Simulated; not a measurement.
**AlNH (quartet): correlated methods under varied settings**

Aim: run AlNH (quartet) at one geometry under a spread of methods and options, and see what each costs and gives.

The runs use an electronic-structure code, Gaussian basis; the settings change from run to run.

18 further runs of the same task are left out: 3 for a known fault of the program, 5 that didn't finish, 10 set aside as unsound or not needed.

## 1. The system

The geometry is a PBE0/def2-TZVP stationary point (not a proven minimum).

3 atoms, charge 0, spin multiplicity 4.

Atoms are counted from 1 here; the program's logs count them from 0.

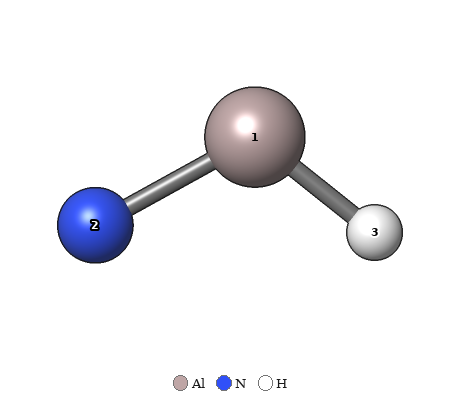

The geometry (aluminium light grey, nitrogen blue, hydrogen white); atoms are numbered from 1 in the order of the file.

Geometry (Å):

```
Al    0.00000   -0.10466    0.61743
N     0.00000    0.10752   -1.28974
H     0.00000    1.30757    1.39491
```

## 2. NEVPT4(SD)(3,5)/6-31G

The input, in.yaml:

```yaml
crystal:
  periodic: [false, false, false]
  atoms:
    - {symbol: Al, position_ang: [0.000000, -0.104664, 0.617425]}
    - {symbol: N, position_ang: [0.000000, 0.107524, -1.289743]}
    - {symbol: H, position_ang: [0.000000, 1.307572, 1.394905]}
basis:
  gaussian: {orbitals: 6-31G}
magnetization: {spin_polarized: false, initial_magnetization: 3}
correlation: {method: fic_nevpt4_sd, electrons: outside_noble_gas, active_space: {window: {electrons: 3, orbitals: 5}}}
```

Started as:

```
$ dft run in.yaml --threads 1 --pin off --events-out ev --progress --plain --max-ram 2393MiB
```

Standard output:

```text
Functional definition: HF
  name "HF"
  cite "Fock, Z. Phys. 61, 126 (1930) doi:10.1007/BF01340294"
  parent pbe
  exchange = exact_x
  correlation = 0
302 factors; integrals over basis functions are off by at most 1.5e-4 eV
mean field evaluation 1: about -8075.3274 eV, gradient 8.7e0 eV
mean field evaluation 2: about -8075.3590 eV, gradient 8.8e0 eV
mean field evaluation 4: about -8076.2262 eV, gradient 2.1e0 eV
mean field evaluation 8: about -8076.2697 eV, gradient 3.5e-1 eV
mean field evaluation 16: about -8076.2794 eV, gradient 1.1e-5 eV
mean field evaluation 32: about -8073.6726 eV, gradient 1.0e-6 eV
mean field evaluation 64: about -8076.1786 eV, gradient 1.4e0 eV
mean field evaluation 96: about -8075.1087 eV, gradient 5.1e-4 eV
mean field -8076.27944375 eV, -296.7977952589 hartree, gradient 1.1e-6 eV, S^2 3.750000; 12 other end points of the search recorded, 0 dependent functions left out
reference -8076.27944375 eV, -296.7977952589 hartree; 12, 9 occupied and 12, 15 virtual orbitals, 302 factors
state -8076.41183528 eV, -296.8026605579 hartree
state -8076.41183528 eV, -296.8026605579 hartree; corrected -8078.94464635 eV, -296.8957396480 hartree
Total energy: -8078.94464635 eV, -296.8957396480 hartree
```

Wall time 0.87 s (1 thread of Arm Neoverse V2, shared host).

From the report: 6 determinants; active occupations 1.00, 1.00, 1.00, 0.00, 0.00.

## 3. CCSDT on ROHF/6-31G

in.yaml, as its differences from that of step 2:

```diff
@@ -9,2 +9,3 @@
 magnetization: {spin_polarized: false, initial_magnetization: 3}
-correlation: {method: fic_nevpt4_sd, electrons: outside_noble_gas, active_space: {window: {electrons: 3, orbitals: 5}}}
+correlation: {method: ccsdt, electrons: outside_noble_gas}
+scf: {lower_state_search: off}
```

The command is unchanged.

Standard output, shortened:

```text
Functional definition: HF
  name "HF"
  cite "Fock, Z. Phys. 61, 126 (1930) doi:10.1007/BF01340294"
  parent pbe
[...]
515 factors; integrals over basis functions are off by at most 1.0e-7 eV
[...]
mean field -8076.27957994 eV, -296.7978002638 hartree, gradient 1.1e-6 eV, S^2 3.750000; 0 other end points of the search recorded, 0 dependent functions left out
6 core orbitals not correlated: weight in the atoms' cores, before any rotation towards them, 1.000 or more for the frozen orbitals, at most 0.000 for the correlated occupied ones
reference -8076.27957994 eV, -296.7978002638 hartree; 6, 3 occupied and 12, 15 virtual orbitals, 515 factors
second order -2.13596110 eV of doubles, -0.05770629 eV of singles
cycle   1  -2.54235826 eV  change   -3.5e-1 eV  update   6.9e-2
[...]
cycle  27  -2.85675565 eV  change   -5.1e-7 eV  update   4.4e-7
Total energy: -8079.13633559 eV, -296.9027840975 hartree
Checks for a lower state left out: stability, starts, cluster_reference, orbital_swaps, neighbouring_geometries, increment
```

It took 1.1 s on 1 thread of Arm Neoverse V2, shared host.

From the report: correlation -2.8568 eV; T1 0.036; largest double amplitude 0.05.

## 4. CCSDT(Q) on UHF/6-31G

The input, in.yaml:

```yaml
crystal:
  periodic: [false, false, false]
  atoms:
    - {symbol: Al, position_ang: [0.000000, -0.104664, 0.617425]}
    - {symbol: N, position_ang: [0.000000, 0.107524, -1.289743]}
    - {symbol: H, position_ang: [0.000000, 1.307572, 1.394905]}
basis:
  gaussian: {orbitals: 6-31G}
magnetization: {spin_polarized: true, initial_magnetization: 3}
correlation: {method: ccsdt_q, electrons: valence}
```

Launched as before.

Standard output, shortened:

```text
Functional definition: HF
  name "HF"
  cite "Fock, Z. Phys. 61, 126 (1930) doi:10.1007/BF01340294"
  parent pbe
[...]
515 factors; integrals over basis functions are off by at most 1.0e-7 eV
[...]
mean field -8076.41668840 eV, -296.8028389070 hartree, gradient 5.4e-6 eV, S^2 3.775048; 11 other end points of the search recorded, 0 dependent functions left out
determinant -8076.41668840 eV, -296.8028389070 hartree, with singles and doubles -8079.06735425 eV, -296.9002490801 hartree
determinant -8075.23858399 eV, -296.7595443683 hartree, with singles and doubles -8078.09282946 eV, -296.8644359546 hartree
determinant -8074.93208488 eV, -296.7482807336 hartree, with singles and doubles -8077.70824401 eV, -296.8503026999 hartree
determinant -8073.99823061 eV, -296.7139622223 hartree, with singles and doubles -8076.91761248 eV, -296.8212475272 hartree
6 core orbitals not correlated: weight in the atoms' cores, before any rotation towards them, 1.000 or more for the frozen orbitals, at most 0.000 for the correlated occupied ones
reference -8076.41668840 eV, -296.8028389070 hartree; 6, 3 occupied and 12, 15 virtual orbitals, 515 factors
second order -2.08223548 eV of doubles, -0.00000000 eV of singles
cycle   1  -2.41734605 eV  change   -3.4e-1 eV  update   6.6e-2
[...]
cycle  25  -2.72082188 eV  change   -2.3e-7 eV  update   8.8e-7
perturbative correction -0.00494618 eV, -0.0001817688 hartree
Total energy: -8079.14245646 eV, -296.9030090356 hartree
```

It took 2.4 s on 1 thread of Arm Neoverse V2, shared host.

From the report: ⟨S²⟩ of the determinant 3.775 (pure quartet: 3.75); correlation -2.7258 eV; T1 0.025; largest double amplitude 0.05.

## 5. NEVPT2(7,6)/6-31G

The input, in.yaml:

```yaml
crystal:
  periodic: [false, false, false]
  atoms:
    - {symbol: Al, position_ang: [0.000000, -0.104664, 0.617425]}
    - {symbol: N, position_ang: [0.000000, 0.107524, -1.289743]}
    - {symbol: H, position_ang: [0.000000, 1.307572, 1.394905]}
basis:
  gaussian: {orbitals: 6-31G, fitting: {mean_field: def2-universal-jkfit}}
magnetization: {spin_polarized: false, initial_magnetization: 3}
correlation: {method: sc_nevpt2, electrons: valence, active_space: {window: {electrons: 7, orbitals: 6}, states: [{multiplicity: 4, weights: [1, 1, 1]}], root: 0}}
```

Launched as before.

Standard output, shortened:

```text
Functional definition: HF
  name "HF"
  cite "Fock, Z. Phys. 61, 126 (1930) doi:10.1007/BF01340294"
  parent pbe
[...]
223 factors; integrals over basis functions are off by at most 1.0e-1 eV
[...]
mean field -8076.27915615 eV, -296.7977846899 hartree, gradient 1.8e-6 eV, S^2 3.750000; 12 other end points of the search recorded, 0 dependent functions left out
reference -8076.27915615 eV, -296.7977846899 hartree; 12, 9 occupied and 12, 15 virtual orbitals, 223 factors
state -8076.62200891 eV, -296.8103842965 hartree
state -8075.49740703 eV, -296.7690559396 hartree
state -8075.24047312 eV, -296.7596137926 hartree
state -8076.62200891 eV, -296.8103842965 hartree; corrected -8078.38955443 eV, -296.8753403961 hartree
state -8075.49740703 eV, -296.7690559396 hartree; corrected -8077.27852103 eV, -296.8345106719 hartree
state -8075.24047312 eV, -296.7596137926 hartree; corrected -8077.05297662 eV, -296.8262220675 hartree
state -8076.72444718 eV, -296.8141488333 hartree
state -8075.24832922 eV, -296.7599024988 hartree
state -8075.06161852 eV, -296.7530410073 hartree
state -8076.72444718 eV, -296.8141488333 hartree; corrected -8078.45969820 eV, -296.8779181321 hartree
state -8075.24832922 eV, -296.7599024988 hartree; corrected -8077.21524177 eV, -296.8321852020 hartree
state -8075.06161852 eV, -296.7530410073 hartree; corrected -8076.97318465 eV, -296.8232897670 hartree
state -8076.62200891 eV, -296.8103842965 hartree; corrected -8078.38955443 eV, -296.8753403961 hartree
state -8075.49740703 eV, -296.7690559396 hartree; corrected -8077.27852103 eV, -296.8345106719 hartree
state -8075.24047312 eV, -296.7596137926 hartree; corrected -8077.05297662 eV, -296.8262220675 hartree
[...]
Total energy: -8078.38955443 eV, -296.8753403961 hartree
```

Run time: 0.96 s. Hardware: 1 thread of Arm Neoverse V2, shared host.

From the report: 55 determinants; active occupations (of the averaged states) 1.97, 1.33, 1.33, 1.33, 1.00, 0.03.

## 6. MRCISD+Q(relaxed)(11,8)/6-31G

The input, in.yaml:

```yaml
crystal:
  periodic: [false, false, false]
  atoms:
    - {symbol: Al, position_ang: [0.000000, -0.104664, 0.617425]}
    - {symbol: N, position_ang: [0.000000, 0.107524, -1.289743]}
    - {symbol: H, position_ang: [0.000000, 1.307572, 1.394905]}
basis:
  gaussian: {orbitals: 6-31G}
magnetization: {spin_polarized: false, initial_magnetization: 3}
correlation: {method: fic_mrcisd_q_relaxed, electrons: all, active_space: {window: {electrons: 11, orbitals: 8}}}
scf: {lower_state_search: off}
```

Same command.

Standard output, shortened:

```text
Functional definition: HF
  name "HF"
  cite "Fock, Z. Phys. 61, 126 (1930) doi:10.1007/BF01340294"
  parent pbe
[...]
302 factors; integrals over basis functions are off by at most 1.5e-4 eV
[...]
mean field -8076.27944375 eV, -296.7977952589 hartree, gradient 1.1e-6 eV, S^2 3.750000; 0 other end points of the search recorded, 0 dependent functions left out
reference -8076.27944375 eV, -296.7977952589 hartree; 12, 9 occupied and 12, 15 virtual orbitals, 302 factors
state -8076.87150225 eV, -296.8195530075 hartree
contracted CI cycle   1: correlation 0.00000000 eV, 0.0000000000 hartree, residual 1.24e1 eV
contracted CI cycle   2: correlation -2.06536203 eV, -0.0759006547 hartree, residual 3.39e0 eV
contracted CI cycle   3: correlation -2.21932298 eV, -0.0815586151 hartree, residual 1.27e0 eV
contracted CI cycle   4: correlation -2.25043851 eV, -0.0827020897 hartree, residual 5.83e-1 eV
[...]
contracted CI cycle   7: correlation -2.25712740 eV, -0.0829479021 hartree, residual 7.36e-2 eV
contracted CI cycle   8: correlation -2.25725094 eV, -0.0829524420 hartree, residual 5.25e-2 eV
contracted CI cycle   9: correlation -2.25730265 eV, -0.0829543422 hartree, residual 2.87e-2 eV
contracted CI cycle  10: correlation -2.25731824 eV, -0.0829549152 hartree, residual 1.65e-2 eV
contracted CI cycle  11: correlation -2.25732255 eV, -0.0829550737 hartree, residual 8.39e-3 eV
contracted CI cycle  12: correlation -2.25732368 eV, -0.0829551151 hartree, residual 3.99e-3 eV
contracted CI cycle  13: correlation -2.25732388 eV, -0.0829551225 hartree, residual 1.58e-3 eV
state -8076.87150225 eV, -296.8195530075 hartree; corrected -8079.25435049 eV, -296.9071210651 hartree
WARN: 1 active orbitals are nearly empty or full. The corrections depend on them more than the energy does, and are more stable in an active space without them
Total energy: -8079.25435049 eV, -296.9071210651 hartree
Checks for a lower state left out: stability, starts, cluster_reference, orbital_swaps, neighbouring_geometries, increment
```

Wall time 2.8 s (1 thread of Arm Neoverse V2, shared host).

From the report: 280 determinants; active occupations 2.00, 2.00, 2.00, 1.97, 1.00, 1.00, 1.00, 0.03. The report marks this result as in doubt.

## 7. MRCISD+Q(3,4)/6-31G

in.yaml, as its differences from that of step 6:

```diff
@@ -9,3 +9,4 @@
 magnetization: {spin_polarized: false, initial_magnetization: 3}
-correlation: {method: fic_mrcisd_q_relaxed, electrons: all, active_space: {window: {electrons: 11, orbitals: 8}}}
-scf: {lower_state_search: off}
+hamiltonian: {pseudopotentials: {relativity: none}}
+correlation: {method: fic_mrcisd_q, electrons: all, active_space: {window: {electrons: 3, orbitals: 4}}}
+accuracy: high
```

Launched as before.

Standard output, shortened:

```text
Functional definition: HF
  name "HF"
  cite "Fock, Z. Phys. 61, 126 (1930) doi:10.1007/BF01340294"
  parent pbe
[...]
545 factors; integrals over basis functions are off by at most 2.4e-9 eV
[...]
mean field -8076.27957998 eV, -296.7978002653 hartree, gradient 2.6e-8 eV, S^2 3.750000; 12 other end points of the search recorded, 0 dependent functions left out
reference -8076.27957998 eV, -296.7978002653 hartree; 12, 9 occupied and 12, 15 virtual orbitals, 545 factors
state -8076.27957998 eV, -296.7978002653 hartree
contracted CI cycle   1: correlation 0.00000000 eV, 0.0000000000 hartree, residual 1.37e1 eV
contracted CI cycle   2: correlation -2.61737441 eV, -0.0961867356 hartree, residual 2.34e0 eV
contracted CI cycle   3: correlation -2.73515582 eV, -0.1005151224 hartree, residual 7.78e-1 eV
contracted CI cycle   4: correlation -2.74918094 eV, -0.1010305361 hartree, residual 2.74e-1 eV
[...]
contracted CI cycle   9: correlation -2.75274890 eV, -0.1011616563 hartree, residual 1.40e-2 eV
contracted CI cycle  10: correlation -2.75275498 eV, -0.1011618796 hartree, residual 6.91e-3 eV
contracted CI cycle  11: correlation -2.75275633 eV, -0.1011619294 hartree, residual 2.92e-3 eV
contracted CI cycle  12: correlation -2.75275655 eV, -0.1011619375 hartree, residual 1.09e-3 eV
contracted CI cycle  13: correlation -2.75275658 eV, -0.1011619384 hartree, residual 3.30e-4 eV
contracted CI cycle  14: correlation -2.75275658 eV, -0.1011619385 hartree, residual 1.09e-4 eV
contracted CI cycle  15: correlation -2.75275658 eV, -0.1011619385 hartree, residual 4.30e-5 eV
contracted CI cycle  16: correlation -2.75275658 eV, -0.1011619385 hartree, residual 1.77e-5 eV
contracted CI cycle  17: correlation -2.75275658 eV, -0.1011619385 hartree, residual 7.20e-6 eV
state -8076.27957998 eV, -296.7978002653 hartree; corrected -8079.21878058 eV, -296.9058138950 hartree
WARN: 1 active orbitals are nearly empty or full. The corrections depend on them more than the energy does, and are more stable in an active space without them
Total energy: -8079.21878058 eV, -296.9058138950 hartree
```

Wall time 1.2 s (1 thread of Arm Neoverse V2, shared host).

From the report: 2 determinants; active occupations 1.00, 1.00, 1.00, 0.00. The report marks this result as in doubt.

## 8. CCSDT on UHF/6-31G

The input, in.yaml:

```yaml
crystal:
  periodic: [false, false, false]
  atoms:
    - {symbol: Al, position_ang: [0.000000, -0.104664, 0.617425]}
    - {symbol: N, position_ang: [0.000000, 0.107524, -1.289743]}
    - {symbol: H, position_ang: [0.000000, 1.307572, 1.394905]}
basis:
  gaussian: {orbitals: 6-31G}
magnetization: {spin_polarized: true, initial_magnetization: 3}
correlation: {method: ccsdt, electrons: outside_noble_gas}
output: {forces: true}
```

Same command.

Standard output, shortened:

```text
Functional definition: HF
  name "HF"
  cite "Fock, Z. Phys. 61, 126 (1930) doi:10.1007/BF01340294"
  parent pbe
[...]
515 factors; integrals over basis functions are off by at most 1.0e-7 eV
[...]
mean field -8076.41668840 eV, -296.8028389070 hartree, gradient 5.4e-6 eV, S^2 3.775048; 11 other end points of the search recorded, 0 dependent functions left out
determinant -8076.41668840 eV, -296.8028389070 hartree, with singles and doubles -8079.06735425 eV, -296.9002490801 hartree
determinant -8075.23858399 eV, -296.7595443683 hartree, with singles and doubles -8078.09282946 eV, -296.8644359546 hartree
determinant -8074.93208488 eV, -296.7482807336 hartree, with singles and doubles -8077.70824401 eV, -296.8503026999 hartree
determinant -8073.99823061 eV, -296.7139622223 hartree, with singles and doubles -8076.91761248 eV, -296.8212475272 hartree
6 core orbitals not correlated: weight in the atoms' cores, before any rotation towards them, 1.000 or more for the frozen orbitals, at most 0.000 for the correlated occupied ones
reference -8076.41668840 eV, -296.8028389070 hartree; 6, 3 occupied and 12, 15 virtual orbitals, 515 factors
second order -2.08223548 eV of doubles, -0.00000000 eV of singles
cycle   1  -2.41734605 eV  change   -3.4e-1 eV  update   6.6e-2
[...]
cycle  26  -2.72082219 eV  change   -3.0e-7 eV  update   5.4e-7
[...]
Total energy: -8079.13751059 eV, -296.9028272781 hartree
Atom 0 at     0.000000    -0.104664     0.617425 Å, force    -0.000000    -0.693723     1.431556 eV/Å
Atom 1 at     0.000000     0.107524    -1.289743 Å, force    -0.000000     0.208171    -1.668422 eV/Å
Atom 2 at     0.000000     1.307572     1.394905 Å, force     0.000000     0.485553     0.236866 eV/Å
Dipole moment:    -0.000000    -0.190097     0.366149 e Å
```

It took 4.8 s on 1 thread of Arm Neoverse V2, shared host.

From the report: ⟨S²⟩ of the determinant 3.775 (pure quartet: 3.75); correlation -2.7208 eV; T1 0.025; largest double amplitude 0.05.

## 9. CCSDT on UHF/6-31G

in.yaml, as its differences from that of step 8:

```diff
@@ -9,3 +9,4 @@
 magnetization: {spin_polarized: true, initial_magnetization: 3}
-correlation: {method: ccsdt, electrons: outside_noble_gas}
+correlation: {method: ccsdt, electrons: valence}
+scf: {lower_state_search: off}
 output: {forces: true}
```

Launched as before.

Standard output, shortened:

```text
Functional definition: HF
  name "HF"
  cite "Fock, Z. Phys. 61, 126 (1930) doi:10.1007/BF01340294"
  parent pbe
[...]
515 factors; integrals over basis functions are off by at most 1.0e-7 eV
[...]
mean field -8076.41668840 eV, -296.8028389070 hartree, gradient 5.4e-6 eV, S^2 3.775048; 0 other end points of the search recorded, 0 dependent functions left out
6 core orbitals not correlated: weight in the atoms' cores, before any rotation towards them, 1.000 or more for the frozen orbitals, at most 0.000 for the correlated occupied ones
reference -8076.41668840 eV, -296.8028389070 hartree; 6, 3 occupied and 12, 15 virtual orbitals, 515 factors
second order -2.08223548 eV of doubles, -0.00000000 eV of singles
cycle   1  -2.41734605 eV  change   -3.4e-1 eV  update   6.6e-2
[...]
cycle  26  -2.72082219 eV  change   -3.0e-7 eV  update   5.4e-7
[...]
Total energy: -8079.13751059 eV, -296.9028272781 hartree
Atom 0 at     0.000000    -0.104664     0.617425 Å, force    -0.000000    -0.693723     1.431556 eV/Å
Atom 1 at     0.000000     0.107524    -1.289743 Å, force    -0.000000     0.208171    -1.668422 eV/Å
Atom 2 at     0.000000     1.307572     1.394905 Å, force     0.000000     0.485553     0.236866 eV/Å
Dipole moment:    -0.000000    -0.190097     0.366149 e Å
Checks for a lower state left out: starts, cluster_reference, orbital_swaps, neighbouring_geometries, increment
```

Run time: 4.2 s. Hardware: 1 thread of Arm Neoverse V2, shared host.

From the report: ⟨S²⟩ of the determinant 3.775 (pure quartet: 3.75); correlation -2.7208 eV; T1 0.025; largest double amplitude 0.05.

## 10. BCCD(T) on ROHF/6-31G

The input, in.yaml:

```yaml
crystal:
  periodic: [false, false, false]
  atoms:
    - {symbol: Al, position_ang: [0.000000, -0.104664, 0.617425]}
    - {symbol: N, position_ang: [0.000000, 0.107524, -1.289743]}
    - {symbol: H, position_ang: [0.000000, 1.307572, 1.394905]}
basis:
  gaussian: {orbitals: 6-31G, point_charges: [{charge: 0.50, position_ang: [4.793, -0.148, 0.894]}]}
magnetization: {spin_polarized: false, initial_magnetization: 3}
correlation: {method: bccd_t, electrons: valence}
```

Launched as before.

Standard output, shortened:

```text
Functional definition: HF
  name "HF"
  cite "Fock, Z. Phys. 61, 126 (1930) doi:10.1007/BF01340294"
  parent pbe
[...]
302 factors; integrals over basis functions are off by at most 1.5e-4 eV
[...]
mean field -8076.17745023 eV, -296.7940470664 hartree, gradient 9.7e-6 eV, S^2 3.750000; 10 other end points of the search recorded, 0 dependent functions left out
[...]
determinant -8076.17745023 eV, -296.7940470664 hartree, with singles and doubles -8078.97452340 eV, -296.8968376093 hartree
determinant -8075.04490319 eV, -296.7524267303 hartree, with singles and doubles -8078.05541559 eV, -296.8630610204 hartree
determinant -8074.71035137 eV, -296.7401321776 hartree, with singles and doubles -8077.62013832 eV, -296.8470648757 hartree
6 core orbitals not correlated: weight in the atoms' cores, before any rotation towards them, 1.000 or more for the frozen orbitals, at most 0.000 for the correlated occupied ones
reference -8076.17745023 eV, -296.7940470664 hartree; 6, 3 occupied and 12, 15 virtual orbitals, 302 factors
second order -2.14711170 eV of doubles, -0.05821108 eV of singles
cycle   1  -2.79527232 eV  change    1.8e-3 eV  update   1.2e-2
[...]
cycle  16  -2.79257512 eV  change    4.5e-6 eV  update   8.3e-6
perturbative correction -0.06424820 eV, -0.0023610777 hartree
Total energy: -8079.03427355 eV, -296.8990333870 hartree
```

Wall time 0.57 s (1 thread of Arm Neoverse V2, shared host).

From the report: correlation -2.8568 eV; largest double amplitude 0.03.

## 11. The runs in one table

Where basis and cores are those of an earlier FCI/6-31G run (-8079.1414 eV), and the state is the same kind, the miss against it is given. † marks a result that the program doubts.

| level | correlated | functions | energy (eV) | from FCI (meV) | time |
| --- | --- | --- | --- | --- | --- |
| NEVPT4(SD)(3,5)/6-31G | outside noble gas | 24 | -8078.9446 | 196.7 | 0.87 s |
| CCSDT on ROHF/6-31G | outside noble gas | 24 | -8079.1363 | 5.0 | 1.1 s |
| CCSDT(Q) on UHF/6-31G | valence | 24 | -8079.1425 | -1.1 | 2.4 s |
| NEVPT2(7,6)/6-31G (lowest root of an average) | valence | 24 | -8078.3896 |  | 0.96 s |
| MRCISD+Q(relaxed)(11,8)/6-31G † | all | 24 | -8079.2544 |  | 2.8 s |
| MRCISD+Q(3,4)/6-31G † | all | 24 | -8079.2188 |  | 1.2 s |
| CCSDT on UHF/6-31G | outside noble gas | 24 | -8079.1375 | 3.8 | 4.8 s |
| CCSDT on UHF/6-31G | valence | 24 | -8079.1375 | 3.8 | 4.2 s |
| BCCD(T) on ROHF/6-31G (beside a point charge) | valence | 24 | -8079.0343 |  | 0.57 s |

## 12. Results

| quantity | value |
| --- | --- |
| runs | 9 |
| quickest | BCCD(T) on ROHF/6-31G (beside a point charge), 0.57 s |
| slowest | CCSDT on UHF/6-31G, 4.8 s |

What this shows: Total energies in different bases, with other cores or another treatment of relativity can't be set against each other. CCSDT on UHF/6-31G took 8 times as long as BCCD(T) on ROHF/6-31G (beside a point charge); the jobs differ in more than the method. Among the correlated runs with a miss given, it spans -1 to +197 meV.
